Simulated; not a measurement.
**Single-point calculation, with input and output: Sn$_{8}$HO$_{9}$ (part 1 of 2)**

Sn$_{8}$HO$_{9}$ (slab, 18 atoms in the cell), computed with DFT PBE+D3(BJ), scalar-relativistic, plane waves, PAW, spin-polarised.

The structure derives from an entry of the Crystallography Open Database. It belongs to a series of runs on one base structure; here: OH at a hollow Sn-Sn site. Figures and captions count atoms from 1; the log counts them from 0 in places.

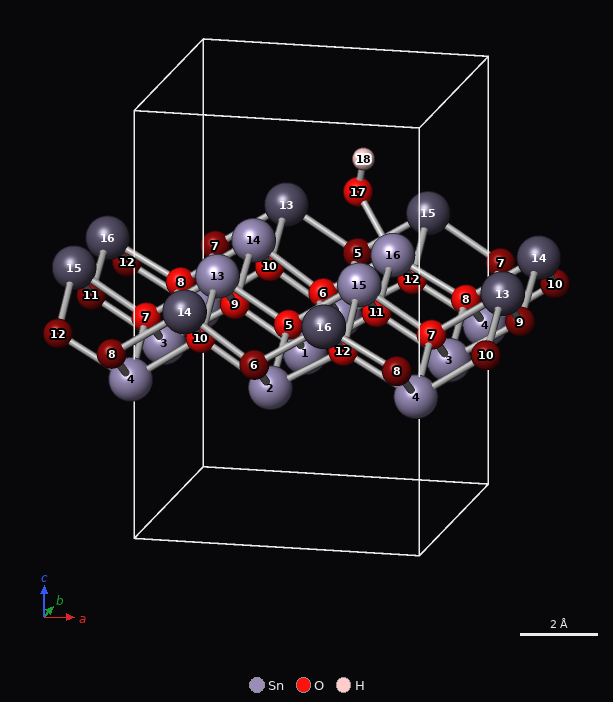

*The input geometry (ball-and-stick view of the cell of the calculation, with the vacuum cut short, seen slightly off an axis; neighbours outside the cell are drawn fainter; atoms are numbered from 1 in the order of the input). An atom can appear more than once, as a periodic image.*

Near neighbours in the periodic cell (some may lie outside the picture): Sn has 4 O at 2.22 to 2.32 Å; O has 4 Sn at 2.15 to 2.32 Å; Sn has 5 O at 2.15 to 2.23 Å; O has 1 H at 0.97 Å and 1 Sn at 2.15 Å; H has 1 O at 0.97 Å.

The input
```yaml
crystal:
  lattice:
    - [7.6223058347, -0.5122753562, 0.0]
    - [0.5116194258, 7.6223498897, 0.0]
    - [0.0, 0.0, 22.9432569101]
  atoms:
    - { symbol: Sn, position: [0.4781778699, 0.4999456016, 0.4282998326] }
    - { symbol: Sn, position: [0.4751960124, 1.0111194901, 0.428369567] }
    - { symbol: Sn, position: [0.9815288634, 0.5043233124, 0.4295246631] }
    - { symbol: Sn, position: [0.9860370588, 1.0084455384, 0.428420498] }
    - { symbol: O, position: [0.4805814881, 0.2542667843, 0.4821027528] }
    - { symbol: O, position: [0.4810141513, 0.7541076552, 0.476980555] }
    - { symbol: O, position: [0.981285428, 0.2546285908, 0.4804578371] }
    - { symbol: O, position: [0.9797645121, 0.7585664054, 0.4793511647], spin: 0.12 }
    - { symbol: O, position: [0.2315842659, 0.5041598474, 0.479816052] }
    - { symbol: O, position: [0.2320324665, 1.006124, 0.4822303307] }
    - { symbol: O, position: [0.7275743319, 0.5062907566, 0.4801878525], spin: 0.12 }
    - { symbol: O, position: [0.731692349, 1.0052691265, 0.4771850313] }
    - { symbol: Sn, position: [0.2302259242, 0.2566003274, 0.5334207255] }
    - { symbol: Sn, position: [0.2355914199, 0.757538876, 0.5335831921] }
    - { symbol: Sn, position: [0.728766536, 0.2511405026, 0.5337919213] }
    - { symbol: Sn, position: [0.7223342105, 0.7638946859, 0.5255075364] }
    - { symbol: O, position: [0.5630484445, 0.9169731978, 0.5837205553] }
    - { symbol: H, position: [0.587717196, -0.1056108889, 0.6245731286] }
basis:
  ecutwfc: 600.0
  fft_grid_basis: typed
kpoints:
  mp_grid: { grid: [8, 8, 1] }
hamiltonian:
  xc: pbe
  dispersion: d3bj
  pseudopotentials: { kind: paw }
scf:
  occupations: { method: gaussian, width: 0.05 }
output:
  forces: true
  eigenvalues: true
  populations: true
  band_densities:
    - { e_range: [-2.35, -1.55] }
    - { e_range: [-1.55, -0.95] }
    - { e_range: [-0.95, -0.6] }
    - { e_range: [-0.6, 0.0] }
    - { e_range: [0.0, 0.55] }
    - { e_range: [0.55, 0.9] }
    - { e_range: [0.9, 1.5] }
    - { e_range: [1.5, 2.1] }
  band_residual_tolerance: 1.0e-05
  write_potential: true
  elf: true
  write_density: true
  volumetric_format: npy
efield:
  axis: 3
  dipole_correction: true
  ramp_width: 0.04
magnetization:
  spin_polarized: true
checkpoint:
  read: start.run
  write: ck
  compress: false
  write_wavefunctions: false
  write_every: 100000
```

Launch command:
```bash
dft run input.yaml --threads 4 --pin off --max-ram 8847MiB --backend cpu --events-out ev --progress --plain --runs-dir out
```

The program's output
```
Warning: checkpoint.read: spin seed differs: saved c239a842075a…, current ff03e5ca5fe5…; the loaded state replaces the seed-built initial guess (but the starting_ns of a DFT+U solve that opens without the state's occupation matrices), so the run may converge into the producing seed's basin, or, where the symmetry group that follows from this deck's starting moments and starting_ns does not hold the saved magnetisation, lose that magnetisation at its first build. Where atoms have moved since the state was saved, this difference can also decide whether moments are moved with them. A self-consistent run of this deck without the state starts from its starting moments and, under a DFT+U term, its starting_ns
Engine: dft, x86_64-unknown-linux-gnu
Pseudopotentials: kind: paw
Pseudopotential: Sn, paw, valence charge 14, recommended cutoff 420 eV (normal), Sn.paw
Pseudopotential: O, paw, valence charge 6, recommended cutoff 420 eV (normal), O.paw
Pseudopotential: H, paw, valence charge 1, recommended cutoff 420 eV (normal), H.paw
Functional definition: PBE
  parameter kappa = 0.804
  parameter beta = 0.06672455060314922
  exchange = pbe_x(kappa = kappa, mu = beta*pi^2/3)
  correlation = pbe_c(beta = beta)
Crystal: 18 atoms, lattice volume = 1339.014 Å³
Basis set: ecut = 600 eV, 44607 PW (Γ), exchange–correlation on 128×128×384 points (8 copies of the dense FFT grid, shifted against one another)
Bands: 102, of which v1, the nominal top of the filled ones, is band 84 counted from 1 (83 counted from 0)
Symmetry: 1 space group operations
k-points: 34 of 64 (time reversal used)
Non-local potential: Sn, projectors of the file, l = 0: 2, l = 1: 2, l = 2: 2, l = 3: 2
Non-local potential: O, projectors of the file, l = 0: 2, l = 1: 2, l = 2: 1
Non-local potential: H, projectors of the file, l = 0: 2, l = 1: 1
PAW form: soft (Blöchl's): semilocal exchange-correlation on the pseudo side does not see the compensation charge
PAW one-centre angular grid: Sn, 590 points (default); XC on 64 Gauss nodes
PAW one-centre angular grid: O, 110 points (default); XC on 64 Gauss nodes
PAW one-centre angular grid: H, 110 points (default); XC on 64 Gauss nodes
Initial density: read from a saved state, or passed on in memory by an earlier SCF of this step, an earlier step, the calling program or the single point that the run made first
Stability of the state it starts from, as read at its close in the collinear treatment: not read, because the mixer in use, unlike msr1, does not test its closes by its own steps (another_mixer); its run was given moments
Starting moments: Σ|m| = 0.24 μB on 2 of 18 sites; this step starts from the density that it was given
Initial wavefunctions: pseudopotential atomic-orbital guess
Functional: x = pbe(κ = 0.804, μ = 0.2195149727645171), c = pbe(β = 0.06672455060314922)
iter 1 solved again at ethr=4.23e-7 eV; its pass at ethr=3.10e-3 eV (dr2=7.07e-4 eV) is discarded
SCF iter   1: F=—  HF=-53317.623300 eV  |F-HF|=—  |Δ(HF+E_count)|=         —  Δρ=1.70e-6 (↑1.67e-6 ↓1.70e-6)  dr2=1.04e-7  dr2_m=6.88e-10  M=1.000 μB ∫|m|=1.092 μB  β_m=1.20  ethr=4.23e-7  p=0.094 e·Å  D=1.27e-2 V/Å  ΔV_dip=-0.29 eV  dr2_dipole=2.76e-11  V_vac-E_F(+/−)=4.10/4.40 eV  ⟨swp⟩=5.8  Hψ=51680  notcnv=0  defer=1
efield: sawtooth ramp at fractional position 0.9800 (handed on by an earlier solve), width 0.0400; the density the first Hamiltonian is built on has a dipole p = 0.094 e·Å; the dipole correction subtracts the counter field D = 1.27e-2 V/Å, which shifts the + side's vacuum level by -0.29 eV against the − side's; the planar-averaged density in the ramp window peaks in size at 3.1e-7 e/Å³
eigensolver tolerance schedule: the retry pair's looser diagonalisation over-reported the residual by 6791.31 of it (diagonalisation noise at 12.71 of the residual, at the tolerance the schedule requests for it); recorded, not acted on — ethr = c·dr2/N_el stays at c = 1.0e-1
preconditioner: auto → Resta (q_TF=auto, 1.928 Å⁻¹)  ε∞=1.6  [insulator: Δε(μ)=0.648 eV  Ē_g=17.499 eV  σ=0.050 eV  W_gap=1.00  n_scr=178 (ndim 8)  ℏωp=13.1 eV  f_vac=0.718  D(μ)=0.00/eV (n_scr^D=0)  ε∞_Penn≈1.6  vacuum switching on, ρ_ref=2.2e-2 e/Å³]
spin=Collinear: Resta preconditioning applied to the charge; magnetization (m = ρ↑ − ρ↓) channel mixes plain (no charge-response kernel on spin).
SCF iter   2: F=—  HF=-53317.623713 eV  |F-HF|=—  |Δ(HF+E_count)|=   4.13e-4  Δρ=1.32e-6 (↑1.32e-6 ↓1.27e-6)  dr2=6.18e-8  dr2_m=3.69e-10  M=1.000 μB ∫|m|=1.092 μB  β_m=0.33  ethr=5.99e-11  p=0.094 e·Å  D=1.27e-2 V/Å  ΔV_dip=-0.29 eV  dr2_dipole=3.50e-10  V_vac-E_F(+/−)=4.10/4.40 eV  ⟨swp⟩=35.7  Hψ=80348  notcnv=0
density mixer auto → msr1: gapped (density of states about μ 0.14 of a free-electron gas's, 178 screened modes)
SCF iter   3: F=-53317.623713 eV  HF=-53317.623713 eV  |F-HF|=1.62e-8  |Δ(HF+E_count)|=   9.09e-9  Δρ=7.86e-7 (↑7.80e-7 ↓7.86e-7)  dr2=1.85e-8  dr2_m=2.56e-10  M=1.000 μB ∫|m|=1.092 μB  ethr=3.70e-11  p=0.094 e·Å  D=1.27e-2 V/Å  ΔV_dip=-0.29 eV  dr2_dipole=3.14e-12  V_vac-E_F(+/−)=4.10/4.40 eV  ⟨swp⟩=17.9  Hψ=52370  notcnv=0
SCF 1 converged in 3 iterations: F = -53317.623713 eV  dr2 = 1.85e-8
  greatest PAW one-centre occupation: 0.994 electrons in one spin orbital (limit 2), on the Sn atom at site 15 (counted from 0), in its partial waves of l = 2
WARN: The output density's exchange-correlation potential varies sharply where the density is thin. Do not read a vacuum level from v_tot or v_xc, or from such a field of the output density. On a cell that repeats whose density bears no net charge and no dipole along the vacuum's axis use v_es (v_loc + v_h of the components); under efield.dipole_correction with no amplitude use v_es + v_field, which holds any external_charges[].barrier, or the levels of the report's work_function block, which leave it out; under a non-zero efield.amplitude the vacuum is tilted and has no level; on a cell that repeats and bears such a dipole with no correction it is tilted too, and efield.dipole_correction with no amplitude gives each side of its ramp a level where efield: is served; in a cell that repeats whose density bears a net charge (total_charge, or a fill off its count) it is curved and has none; of a slab under crystal.periodic whose density bears no net charge use v_es, which has a level on each side, short of where the two are joined; of another it falls or rises all the way out and has none; of a slab beside external_charges read slab_vacuum_level instead, which it has where they leave it neutral. The grid or the basis barely resolves most such structure, and the values can differ between equally converged runs; as a rule a tighter scf.convergence.dr2_threshold does not remove it. Where the density itself ripples (under the LDA too) a higher basis.ecutwfc lessens it. The files hold the spikes' plane waves up to the density's cutoff. Files: v_tot_of_output_density and the like, and their columns of v_z.tsv (output.write_potential); v_xc_of_output_density and the like, and their columns of v_comp_z.tsv (output.write_potential_components). Measured: with its Gaussian average of σ = 0.25 Å subtracted twice, the exchange-correlation potential is over 0.1 eV at 161 of the grid points where the equally averaged density (valence and model cores) is under 1e-3 e/Å³, and 0.206 eV at the most among them, at an averaged density of 9.2e-4 e/Å³. The input density's (outcome.potential() and, of a run that writes arrays, v_tot and v_xc) is over 0.1 eV, so measured, at 147 points of its own thin density, 0.213 eV at the most. See output.write_potential in the manual, Limitations
SCF converged after 3 iterations
the last check of whether an eigenvalue changes by more than its tolerance under the output density was not made (no_room)
Magnetization: 1.0000 μB (84.0000 up, 83.0000 down)
Absolute magnetization: 1.0793 μB (∫|ρ↑−ρ↓|, with the PAW one-centre terms)
Spin contamination: 0.0023 ħ² per cell (⟨S²⟩ above its minimum at these occupations)
Per-site moments (μB) at R_I (Å): [(0.0018455914803216856, 0.9174718583510422), (0.000722782871989058, 0.9197830441918098), (0.0038269259891632076, 0.9205876195853401), (0.00195984687410492, 0.9190359596512712), (0.0001528205117617161, 0.9197830441918098), (0.01958112858113637, 0.8889239783970131), (0.0005666677248810873, 0.9190359596512712), (0.10812677603201266, 0.9215265661732013), (0.0003545658581811549, 0.9174718583510422), (-1.3580428233145219e-5, 0.9204720376729518), (0.1062673795843965, 0.9182780760020836), (0.021687189046013033, 0.8880266742395753), (0.0006282692550665177, 0.9261632120176017), (0.001790618735979134, 0.9219499976817399), (0.0015488435132321914, 0.9225470809733981), (0.09992014077905945, 0.8878258782906542), (0.07907506876808644, 0.4007418268005635), (-0.0009232533526739382, 0.4007418268005635)]
Free energy (F): -53317.623713 eV
Harris-Foulkes:  -53317.623713 eV  (|F-HF|=1.62e-8)
Internal energy: -53317.623713 eV  (E = F + TS)
E sigma→0 (E₀):  -53317.623713 eV
Fermi energy:    -1.250965 eV
Dipole field:    D = 0.012652 V/Å  (p = 0.093621 e·Å, saw-weighted, corrected)
Work function:   Φ+ = 4.1048 eV   Φ− = 4.3950 eV
Levels:          The Fermi level and band energies are counted from a zero that moves with the ramp; work functions are not
--- Per-component energies (eV) ---
  E_band       = -2535.346723
  E_kinetic    = 3076.621406
  E_local      = -122873.639056  (includes V_loc(G=0)·N_el)
  E_nonlocal   = 178.717400
  E_hartree    = 60932.662773
  E_xc         = -3730.282244
  E_vxc        = -1621.668667  (∫ρ·V_xc dr)
  E_paw        = -34512.718261  (= ΣΔE_a)
  E_vpaw       = -3161.457963  (= ΣTr[D̂ρ^β])
  E_aug_tail   = 0.005354  (compensation charges beyond the density's cutoff)
  E_efield     = 0.000592  (sawtooth field / dipole correction)
  E_vefield    = 0.747292  (∫n·V_field dr)
  E_ewald      = 43613.344531
  E_disp       = -2.336209  (pairwise vdW)
  E_smearing   = -0.000000  (= −TS)
  E_closure    = 0.000000  (closes the sum)
  Σ components = -53317.623713   (vs F -53317.623713, Δ=0.00e0)
```

The run behind this (18 atoms in its input, 3 SCF iterations) needed 4.4 min on 4 threads of AMD EPYC 9R45 (Zen 5), with a peak memory of 7.6 GiB. The host was shared, so the time is rough. The program was a development build.
